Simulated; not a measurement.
# Band structure of HgTe

Coloradoite (HgTe) in the cubic space group F4̄3m; a = 6.429 Å. The bands below were calculated with the PBEsol functional and spin–orbit coupling (a plane-wave cutoff of 420 eV and 12 × 12 × 12 k-points). Zero is the Fermi level.

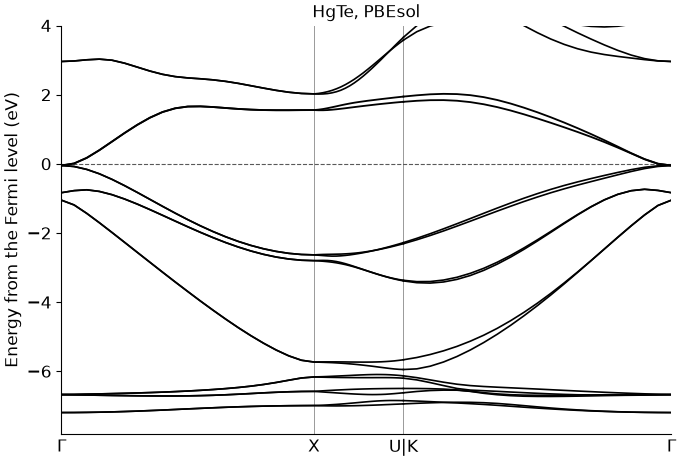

There is no gap: two bands pass through the Fermi level on the path. The lowest of them runs from −0.05 eV at Γ to 1.84 eV between K and Γ (about 15 % of the way from K). Another, higher up, runs from −0.05 eV at Γ to 2.02 eV between K and Γ (about 15 % of the way from K).

Measured cost: 22 s on 4 threads of Arm Neoverse V2, shared host (SCF and bands, PBEsol, spin-orbit, HgTe, 2 atoms, k-mesh 12×12×12, cutoff 420 eV).
